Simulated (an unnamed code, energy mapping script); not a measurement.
**MnCuO2 (Crednerite): energy mapping under r²SCAN**

How strongly do the moments of MnCuO2 (Crednerite) couple under r²SCAN? The plan is to run several orders and fit a Heisenberg model.

Calculated with the unnamed code; r²SCAN; plane waves, collinear spin, no spin–orbit coupling.

The database entry behind the starting cell differs from later determinations by our own check (a about 1 % short, old inner coordinates), so it need not match the best structure at ambient conditions.

In doubt: warnings of the run leave room for a lower electronic state (step 2), so energies may not be the lowest and differences between runs may mislead.

## 1. Starting point

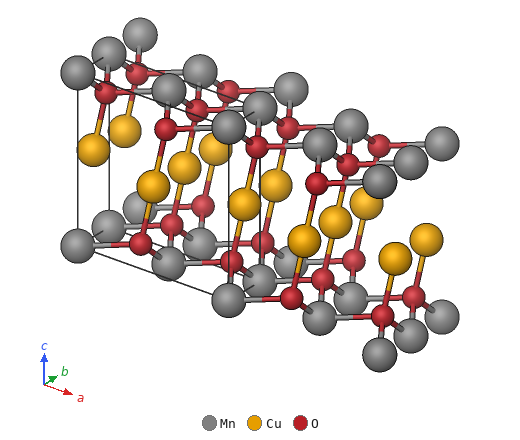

The cell as given, slightly off an axis (manganese grey, copper orange, oxygen red). 2×2×1 cells are drawn. This picture shows the conventional cell, with its axes. Some periodic images of atoms are drawn too.

The meta-GGA has less self-interaction than a GGA and tends to give larger moments than a GGA does.

## 2. Run 1 (parallel; cell A, 8 atoms)

The parallel order is the zero of energy for this cell and mesh.

File input.yaml:

```yaml
crystal:
  lattice:
    - [-2.765, 1.442, 0.0]
    - [-2.765, -4.326, 0.0]
    - [-1.486705075, 0.0, 5.707548688]
  atoms:
    - { symbol: Mn, position: [0.5, 0.5, 0.0], spin: 4.5 }
    - { symbol: Mn, position: [0.0, 0.0, 0.0], spin: 4.5 }
    - { symbol: Cu, position: [0.75, 0.25, 0.5] }
    - { symbol: Cu, position: [0.25, 0.75, 0.5] }
    - { symbol: O, position: [0.876, 0.292, 0.143] }
    - { symbol: O, position: [0.376, 0.792, 0.143] }
    - { symbol: O, position: [0.624, 0.208, 0.857] }
    - { symbol: O, position: [0.124, 0.708, 0.857] }
magnetization:
  spin_polarized: true
kpoints:
  mp_grid: { grid: [8, 5, 4] }
hamiltonian:
  xc: r2scan
scf:
  occupations: { method: fermi_dirac, width: 0.05 }
output:
  eigenvalues: true
```

Started as:

```console
> dft run input.yaml --threads 4 --pin off --max-ram 8192MiB --backend cpu --events-out ev --progress --plain --runs-dir out
```

Numbers of over 12 decimals in the logs are rounded to 6 here.

The program printed:

```text
Engine: dft, aarch64-unknown-linux-gnu
Pseudopotentials: kind: paw
Pseudopotential: Mn, paw, valence charge 15, recommended cutoff 500 eV (meta_gga), Mn.paw
Pseudopotential: Cu, paw, valence charge 19, recommended cutoff 500 eV (meta_gga), Cu.paw
Pseudopotential: O, paw, valence charge 6, recommended cutoff 500 eV (meta_gga), O.paw
Functional definition: r2SCAN
  parameter k0 = 0.174
  parameter k1 = 0.065
  parameter a1 = 4.9479
  exchange = r2scan_x(k0 = k0, k1 = k1, a1 = a1)
  correlation = r2scan_c
Crystal: 8 atoms, lattice volume = 91.027 Å³
Basis set: ecut = 500 eV, 2313 PW (Γ), exchange–correlation on 96×160×180 points (64 copies of the dense FFT grid, shifted against one another)
Bands: 61, of which v1, the nominal top of the filled ones, is band 46 counted from 1 (45 counted from 0)
Symmetry: 4 space group operations
Space group: C2/m (ITA 12), of the structure as read, at distance tolerance 4.5e-5 Å
Magnetic group: BNS 12.58 (UNI 65), of the structure as read, at distance tolerance 4.5e-5 Å
k-points: 82 of 160
Non-local potential: Mn, projectors of the file, l = 0: 3, l = 1: 2, l = 2: 3, l = 3: 1
Non-local potential: Cu, projectors of the file, l = 0: 3, l = 1: 2, l = 2: 3, l = 3: 1
Non-local potential: O, projectors of the file, l = 0: 2, l = 1: 2, l = 2: 1
PAW form: soft (Blöchl's): semilocal exchange-correlation on the pseudo side does not see the compensation charge
PAW frozen core: Mn, regenerated for the run's functional (the file was generated under x = pbe(κ = 0.804, μ = 0.219515), c = pbe(β = 0.066725))
PAW frozen core: Cu, regenerated for the run's functional (the file was generated under x = pbe(κ = 0.804, μ = 0.219515), c = pbe(β = 0.066725))
PAW frozen core: O, regenerated for the run's functional (the file was generated under x = pbe(κ = 0.804, μ = 0.219515), c = pbe(β = 0.066725))
PAW one-centre angular grid: Mn, 590 points (default); XC on 160 Gauss nodes
PAW one-centre angular grid: Cu, 590 points (default); XC on 160 Gauss nodes
PAW one-centre angular grid: O, 302 points (default); XC on 160 Gauss nodes
Initial density: superposition of atomic densities (chi_scale 0.1, normalization cell, long waves kept (reshape's long-wave potential 0.39 eV rms))
Starting moments: Σ|m| = 9 μB on 2 of 8 sites
Initial wavefunctions: pseudopotential atomic-orbital guess
Functional: x = r2scan, c = r2scan; τ floored in thin density (d = 2e-4 eV/Å³)
SCF iter   1: F=—  HF=-23340.832359 eV  |F-HF|=—  |Δ(HF+E_count)|=         —  Δρ=5.21e-2 (↑5.21e-2 ↓4.19e-2)  dr2=3.50e0  dr2_τ=9.67e-2  dr2_m=5.28e-1  M=7.940 μB ∫|m|=8.314 μB  β_m=1.00  ethr=3.10e-3  ⟨swp⟩=5.6  Hψ=32482  notcnv=0  defer=29
Mixer restart at iter 1: flushing history
preconditioner: auto → Kerker (q_TF=auto, 2.733 Å⁻¹)  [metal: Δε(μ)=0.050 eV  Ē_g=12.422 eV  σ=0.050 eV  W_gap=0.25  n_scr=34 (ndim 8)  ℏωp=30.1 eV  f_vac=0.001  D(μ)=0.62/eV (n_scr^D=2)]
spin=Collinear: Kerker preconditioning applied to the charge; magnetization (m = ρ↑ − ρ↓) channel mixes plain (no charge-response kernel on spin).
SCF iter   2: F=—  HF=-23341.748167 eV  |F-HF|=—  |Δ(HF+E_count)|=   9.16e-1  Δρ=2.71e-2 (↑2.55e-2 ↓2.71e-2)  dr2=1.30e0  dr2_τ=3.33e-2  dr2_m=3.35e-2  M=7.976 μB ∫|m|=8.238 μB  β_m=1.00  ethr=3.10e-3  ⟨swp⟩=2.5  Hψ=20082  notcnv=0  defer=813  κ⁻¹=1.0e0(r=1)
SCF iter   3: F=—  HF=-23342.522327 eV  |F-HF|=—  |Δ(HF+E_count)|=   7.74e-1  Δρ=1.83e-2 (↑1.58e-2 ↓1.83e-2)  dr2=6.29e-1  dr2_τ=1.16e-2  dr2_m=9.98e-3  M=7.974 μB ∫|m|=8.163 μB  β_m=1.00  ethr=1.41e-3  ⟨swp⟩=2.2  Hψ=14089  notcnv=0  defer=813  κ⁻¹=8.7e-2(r=2)
SCF iter   4: F=—  HF=-23343.270377 eV  |F-HF|=—  |Δ(HF+E_count)|=   7.48e-1  Δρ=8.21e-3 (↑7.68e-3 ↓8.21e-3)  dr2=1.44e-1  dr2_τ=1.57e-3  dr2_m=1.38e-3  M=7.972 μB ∫|m|=8.069 μB  β_m=1.00  ethr=6.83e-4  ⟨swp⟩=3.0  Hψ=20469  notcnv=0  defer=824  κ⁻¹=2.0e-2(r=3)
SCF iter   5: F=—  HF=-23343.324854 eV  |F-HF|=—  |Δ(HF+E_count)|=         —  Δρ=5.61e-3 (↑5.21e-3 ↓5.61e-3)  dr2=7.26e-2  dr2_τ=9.70e-4  dr2_m=9.40e-5  M=7.960 μB ∫|m|=8.042 μB  β_m=1.00  ethr=1.56e-4  ⟨swp⟩=2.5  Hψ=16327  notcnv=0  defer=823
Mixer restart at iter 5: flushing history
SCF iter   6: F=—  HF=-23343.336223 eV  |F-HF|=—  |Δ(HF+E_count)|=   1.14e-2  Δρ=3.92e-3 (↑3.84e-3 ↓3.92e-3)  dr2=4.29e-2  dr2_τ=5.30e-4  dr2_m=1.13e-5  M=7.958 μB ∫|m|=8.037 μB  β_m=1.00  ethr=7.89e-5  ⟨swp⟩=2.0  Hψ=11481  notcnv=0  defer=823  κ⁻¹=1.0e0(r=1)
SCF iter   7: F=—  HF=-23343.351654 eV  |F-HF|=—  |Δ(HF+E_count)|=   1.54e-2  Δρ=1.36e-3 (↑1.36e-3 ↓1.22e-3)  dr2=6.36e-3  dr2_τ=4.10e-5  dr2_m=4.14e-5  M=7.952 μB ∫|m|=8.025 μB  β_m=1.00  ethr=4.66e-5  ⟨swp⟩=2.5  Hψ=18113  notcnv=0  defer=823  κ⁻¹=3.5e-2(r=2)
SCF iter   8: F=—  HF=-23343.353595 eV  |F-HF|=—  |Δ(HF+E_count)|=   1.94e-3  Δρ=1.27e-3 (↑1.23e-3 ↓1.27e-3)  dr2=3.82e-3  dr2_τ=2.21e-5  dr2_m=1.88e-5  M=7.945 μB ∫|m|=8.016 μB  β_m=1.00  ethr=6.92e-6  ⟨swp⟩=2.5  Hψ=18277  notcnv=0  defer=820  κ⁻¹=2.0e-2(r=3)
SCF iter   9: F=—  HF=-23343.354243 eV  |F-HF|=—  |Δ(HF+E_count)|=   6.49e-4  Δρ=9.95e-4 (↑9.62e-4 ↓9.95e-4)  dr2=2.84e-3  dr2_τ=1.45e-5  dr2_m=3.85e-6  M=7.945 μB ∫|m|=8.017 μB  β_m=1.00  ethr=4.15e-6  ⟨swp⟩=1.1  Hψ=10291  notcnv=0  defer=817  κ⁻¹=1.1e-3(r=4)
SCF iter  10: F=—  HF=-23343.354995 eV  |F-HF|=—  |Δ(HF+E_count)|=   7.51e-4  Δρ=4.48e-4 (↑4.34e-4 ↓4.48e-4)  dr2=9.89e-4  dr2_τ=2.82e-6  dr2_m=1.79e-6  M=7.945 μB ∫|m|=8.018 μB  β_m=1.00  ethr=3.09e-6  ⟨swp⟩=2.0  Hψ=15948  notcnv=0  defer=818  κ⁻¹=2.0e-4(r=5)
SCF iter  11: F=—  HF=-23343.354937 eV  |F-HF|=—  |Δ(HF+E_count)|=   5.72e-5  Δρ=2.15e-4 (↑1.82e-4 ↓2.15e-4)  dr2=2.82e-4  dr2_τ=1.57e-6  dr2_m=8.03e-7  M=7.946 μB ∫|m|=8.019 μB  β_m=1.00  ethr=1.07e-6  ⟨swp⟩=1.0  Hψ=10044  notcnv=0  defer=818  κ⁻¹=2.0e-4(r=6)
SCF iter  12: F=—  HF=-23343.354964 eV  |F-HF|=—  |Δ(HF+E_count)|=   2.71e-5  Δρ=3.08e-4 (↑2.97e-4 ↓3.08e-4)  dr2=1.77e-4  dr2_τ=7.02e-7  dr2_m=6.25e-7  M=7.948 μB ∫|m|=8.021 μB  β_m=1.00  ethr=3.06e-7  ⟨swp⟩=2.0  Hψ=16396  notcnv=0  defer=819  κ⁻¹=7.2e-5(r=7)
SCF iter  13: F=—  HF=-23343.355007 eV  |F-HF|=—  |Δ(HF+E_count)|=   4.27e-5  Δρ=2.12e-4 (↑2.08e-4 ↓2.12e-4)  dr2=1.08e-4  dr2_τ=2.78e-7  dr2_m=2.96e-7  M=7.948 μB ∫|m|=8.021 μB  β_m=1.00  ethr=1.92e-7  ⟨swp⟩=2.0  Hψ=11246  notcnv=0  defer=819  κ⁻¹=2.9e-5(r=8)
SCF iter  14: F=—  HF=-23343.354980 eV  |F-HF|=—  |Δ(HF+E_count)|=   2.67e-5  Δρ=5.29e-5 (↑5.08e-5 ↓5.29e-5)  dr2=1.07e-5  dr2_τ=4.07e-8  dr2_m=5.77e-9  M=7.948 μB ∫|m|=8.020 μB  β_m=1.00  ethr=1.17e-7  ⟨swp⟩=1.0  Hψ=10004  notcnv=0  defer=818  κ⁻¹=2.5e-5(r=8)
SCF iter  15: F=—  HF=-23343.354981 eV  |F-HF|=—  |Δ(HF+E_count)|=   3.52e-7  Δρ=4.86e-5 (↑4.86e-5 ↓4.83e-5)  dr2=3.69e-6  dr2_τ=2.16e-8  dr2_m=5.54e-8  M=7.948 μB ∫|m|=8.020 μB  β_m=1.00  ethr=1.16e-8  ⟨swp⟩=2.0  Hψ=12256  notcnv=0  defer=818  κ⁻¹=3.6e-5(r=8)
SCF iter  16: F=—  HF=-23343.354987 eV  |F-HF|=—  |Δ(HF+E_count)|=   6.09e-6  Δρ=2.36e-5 (↑2.36e-5 ↓2.27e-5)  dr2=1.03e-6  dr2_τ=9.65e-9  dr2_m=4.66e-9  M=7.948 μB ∫|m|=8.020 μB  β_m=1.00  ethr=4.01e-9  ⟨swp⟩=2.0  Hψ=17549  notcnv=0  defer=820  κ⁻¹=2.4e-5(r=8)
SCF iter  17: F=—  HF=-23343.354987 eV  |F-HF|=—  |Δ(HF+E_count)|=   3.93e-7  Δρ=1.05e-5 (↑1.05e-5 ↓9.83e-6)  dr2=2.38e-7  dr2_τ=3.62e-9  dr2_m=5.96e-9  M=7.948 μB ∫|m|=8.020 μB  β_m=1.00  ethr=1.12e-9  ⟨swp⟩=2.5  Hψ=15662  notcnv=0  defer=820  κ⁻¹=1.7e-5(r=8)
SCF iter  18: F=-23343.354987 eV  HF=-23343.354987 eV  |F-HF|=9.74e-9  |Δ(HF+E_count)|=   9.39e-8  Δρ=4.21e-6 (↑4.21e-6 ↓3.33e-6)  dr2=4.08e-8  dr2_τ=5.42e-10  dr2_m=8.33e-10  M=7.948 μB ∫|m|=8.020 μB  ethr=1.09e-10  ⟨swp⟩=7.0  Hψ=37890  notcnv=0
SCF 1 converged in 18 iterations: F = -23343.354987 eV  dr2 = 4.08e-8
  greatest PAW one-centre occupation: 1.003 electrons in one spin orbital (limit 2), on the Mn atom at site 1 (counted from 0), in its partial waves of l = 1
WARN: an SCF from antiferromagnetic starting moments (-4.50, 4.50, 0.00, 0.00, 0.00, 0.00, 0.00, 0.00 Bohr magnetons, atom by atom) was not made, by what the run has read of turns of its moments that order reads lower: the deck asks for what bars it, or types moments that do (magnetization.spin_polarized, in the input reference, names some of the keys), or the run goes by scf.lower_state_search: light, the default, which as a rule tries one only behind a close that has lost an order of both signs, or on which an open d or half-filled 4f shell of a PAW file has lost a moment that was set nearer to Hund's than to what is left; [rest of the remark cut]
this state was not tested for a lower state beside it, because the mixer in use, unlike msr1, does not test its closes by its own steps (another_mixer; see scf.mixing.algorithm and scf.lower_state_search)
SCF converged after 18 iterations
Magnetization: 7.9477 μB (49.9739 up, 42.0261 down)
Absolute magnetization: 8.0329 μB (∫|ρ↑−ρ↓|, with the PAW one-centre terms)
Spin contamination: 0.0704 ħ² per cell (⟨S²⟩ above its minimum at these occupations)
Per-site moments (μB) at R_I (Å): [(3.041338, 0.738364), (3.041338, 0.738364), (0.023780, 0.840952), (0.023780, 0.840952), (0.083993, 0.738364), (0.083993, 0.738364), (0.083993, 0.738364), (0.083993, 0.738364)]
Free energy (F): -23343.354987 eV
Harris-Foulkes:  -23343.354987 eV  (|F-HF|=9.74e-9)
Internal energy: -23343.351374 eV  (E = F + TS)
E sigma→0 (E₀):  -23343.353181 eV
Entropy (-TS):   -0.003614 eV (-0.452 meV/atom)
Fermi energy:    11.770972 eV
--- Per-component energies (eV) ---
  E_band       = -1598.096030
  E_kinetic    = 1913.007425
  E_local      = -15432.702592  (includes V_loc(G=0)·N_el)
  E_nonlocal   = 1493.001665
  E_hartree    = 6566.467143
  E_xc         = -676.178075
  E_vxc        = -986.908661  (∫ρ·V_xc dr)
  E_paw        = -6632.577872  (= ΣΔE_a)
  E_vpaw       = -1783.032600  (= ΣTr[D̂ρ^β])
  E_aug_tail   = 0.004330  (compensation charges beyond the density's cutoff)
  E_vtau       = 65.598342  (kinetic-family band-sum trace: ∫τ·v_τ [+ j·A + Jᵃ·Aᵃ] dr)
  E_ewald      = -10573.077332
  E_core_change = -1.296066  (= ΣΔE_core)
  E_smearing   = -0.003614  (= −TS)
  E_closure    = -0.000000  (closes the sum)
  Σ components = -23343.354987   (vs F -23343.354987, Δ=0.00e0)
--- Band table (eV; the first three rows and the last of 164) ---
  k-point 0 ↑: bands = [... 42 lower, 8.9735, 9.0800, 9.1969, 9.2209, 9.2427, 10.0013, 11.3864, 11.8655, ... 11 higher]
  k-point 1 ↑: bands = [... 42 lower, 9.1249, 9.1643, 9.1967, 9.2577, 9.5994, 10.0382, 11.4461, 11.8294, ... 11 higher]
  k-point 2 ↑: bands = [... 42 lower, 9.1532, 9.2590, 9.2612, 9.4326, 9.7934, 10.0765, 11.4962, 11.7626, ... 11 higher]
  k-point 81 ↓: bands = [... 42 lower, 12.5445, 12.7719, 13.4440, 13.6870, 13.8134, 13.9026, 13.9984, 14.0527, ... 11 higher]
```

It took 60 s on 4 threads of Arm Neoverse V1, shared host; peak memory 1.2 GiB.

Spin moment in the sphere by atom:

```csv
atom,spin moment in the sphere (μB)
Mn1,3.04
Mn2,3.04
Cu3,0.02
Cu4,0.02
O5,0.08
O6,0.08
O7,0.08
O8,0.08
```

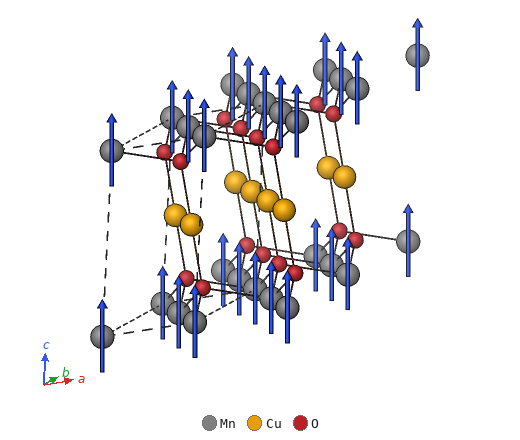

Spin moment in the sphere as arrows, the longest 3.04 μB. Up and down stand for the sign. Arrows give size and sign along the axis of quantisation, drawn up and down the page. Bonds to atoms that aren't drawn are left out. 2×2×1 cells are drawn. Some periodic images of atoms are drawn too.

The run ends ferromagnetic.

## 3. Run 2 (compensated +−; cell A, 8 atoms)

This order reverses 2 of the 2 neighbours at 2.88 Å and 2 of the 4 neighbours at 3.12 Å, counted for an average magnetic atom.

Edit input.yaml of step 2 so:

```diff
@@ -7,3 +7,3 @@
     - { symbol: Mn, position: [0.5, 0.5, 0.0], spin: 4.5 }
-    - { symbol: Mn, position: [0.0, 0.0, 0.0], spin: 4.5 }
+    - { symbol: Mn, position: [0.0, 0.0, 0.0], spin: -4.5 }
     - { symbol: Cu, position: [0.75, 0.25, 0.5] }
```

The program printed:

```text
[...]
Crystal: 8 atoms, lattice volume = 91.027 Å³
Basis set: ecut = 500 eV, 2313 PW (Γ), exchange–correlation on 96×160×180 points (64 copies of the dense FFT grid, shifted against one another)
Bands: 61, of which v1, the nominal top of the filled ones, is band 46 counted from 1 (45 counted from 0)
Symmetry: 2 space group operations
[...]
k-points: 82 of 160
[...]
Starting moments: Σ|m| = 9 μB on 2 of 8 sites
Starting magnetic order: antiferromagnet; a translation exchanges its spin sublattices: spin-degenerate at every k-point
[...]
SCF iter   1: F=—  HF=-23340.818462 eV  |F-HF|=—  |Δ(HF+E_count)|=         —  Δρ=4.85e-2 (↑4.85e-2 ↓4.85e-2)  dr2=3.60e0  dr2_τ=1.00e-1  dr2_m=5.74e-1  M=0.000 μB ∫|m|=8.083 μB  β_m=0.30  ethr=3.10e-3  ⟨swp⟩=5.2  Hψ=16171  notcnv=0  defer=54
[...]
spin=Collinear: Resta preconditioning applied to the charge; magnetization (m = ρ↑ − ρ↓) channel mixes plain (no charge-response kernel on spin).
SCF iter   2: F=—  HF=-23341.848615 eV  |F-HF|=—  |Δ(HF+E_count)|=    1.03e0  Δρ=3.27e-2 (↑3.27e-2 ↓3.27e-2)  dr2=1.20e0  dr2_τ=3.25e-2  dr2_m=3.63e-1  M=0.000 μB ∫|m|=7.974 μB  β_m=0.30  ethr=3.10e-3  ⟨swp⟩=2.0  Hψ=7424  notcnv=0  defer=524  κ⁻¹=1.0e0(r=1)
[...]
SCF iter  17: F=-23343.652260 eV  HF=-23343.652260 eV  |F-HF|=4.37e-10  |Δ(HF+E_count)|=   1.35e-8  Δρ=6.60e-7 (↑6.60e-7 ↓6.60e-7)  dr2=8.05e-10  dr2_τ=1.44e-11  dr2_m=2.56e-11  M=0.000 μB ∫|m|=7.495 μB  ethr=1.09e-10  ⟨swp⟩=2.0  Hψ=9102  notcnv=0
SCF 1 converged in 17 iterations: F = -23343.652260 eV  dr2 = 8.05e-10
[...]
SCF converged after 17 iterations
Magnetization: 0.0000 μB (46.0000 up, 46.0000 down)
Absolute magnetization: 7.5076 μB (∫|ρ↑−ρ↓|, with the PAW one-centre terms)
[...]
Per-site moments (μB) at R_I (Å): [(2.954479, 0.738364), (-2.954479, 0.738364), (-8.481250109230028e-18, 0.840952), (8.005861156519228e-18, 0.840952), (0.039232, 0.738364), (-0.039232, 0.738364), (-0.039232, 0.738364), (0.039232, 0.738364)]
Free energy (F): -23343.652260 eV
[...]
Internal energy: -23343.652170 eV  (E = F + TS)
E sigma→0 (E₀):  -23343.652215 eV
Entropy (-TS):   -0.000090 eV (-0.011 meV/atom)
Fermi energy:    11.569077 eV
[...]
--- Band table (eV; the first three rows and the last of 164) ---
  k-point 0 ↑: bands = [... 42 lower, 9.1340, 9.1823, 9.9771, 10.8870, 11.8251, 12.8454, 13.5683, 13.9170, ... 11 higher]
  k-point 1 ↑: bands = [... 42 lower, 9.1859, 9.2956, 9.9726, 10.9283, 12.3254, 13.0140, 13.5519, 13.7735, ... 11 higher]
  k-point 2 ↑: bands = [... 42 lower, 9.2236, 9.4553, 9.9769, 10.9447, 12.9300, 13.3539, 13.4866, 13.5833, ... 11 higher]
  k-point 81 ↓: bands = [... 42 lower, 9.3200, 9.9176, 10.0388, 10.6852, 12.7016, 13.0832, 13.6758, 13.8506, ... 11 higher]
```

The job ended after 35 s (4 threads; peak memory 1.2 GiB; 2.3 min of CPU time).

Spin moment in the sphere by atom:

```
atom  spin moment in the sphere (μB)
 Mn1                            2.95
 Mn2                           -2.95
 Cu3                            0.00
 Cu4                            0.00
  O5                            0.04
  O6                           -0.04
  O7                           -0.04
  O8                            0.04
```

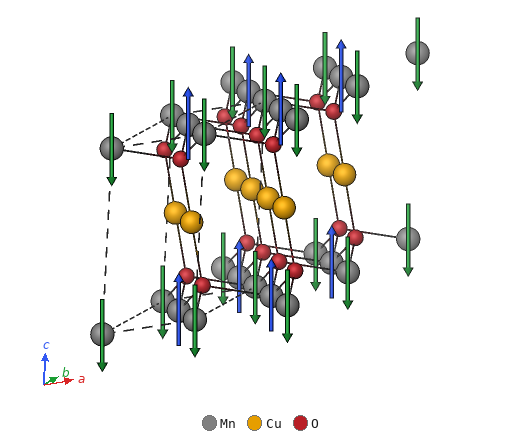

Spin moment in the sphere as arrows, the longest 2.95 μB. Up and down stand for the sign. Arrows give size and sign along the axis of quantisation, drawn up and down the page. The two directions have two colours. Bonds to atoms that aren't drawn are left out. 2×2×1 cells are drawn. Some periodic images of atoms are drawn too.

The run ends antiferromagnetic, 149.52 meV a magnetic atom below the parallel order of its cell.

[end of part 1 of 2]

[Logs and program files are shortened in this print: banners, set-up blocks, solver, clock and traceback lines can be left out without a mark of their own.]

[Logs are printed without paths, hosts, clocks, repeated set-up lines and the standing remarks that a program may print on its own settings, such as how far it seeks lower states.]

[Hosts, paths, dates, database ids (printed as entryN), source tags and the programs' standing remarks are cut or masked in the printed files.]

[Where a cell is said to come from a database of computed structures, the database is the Materials Project.]
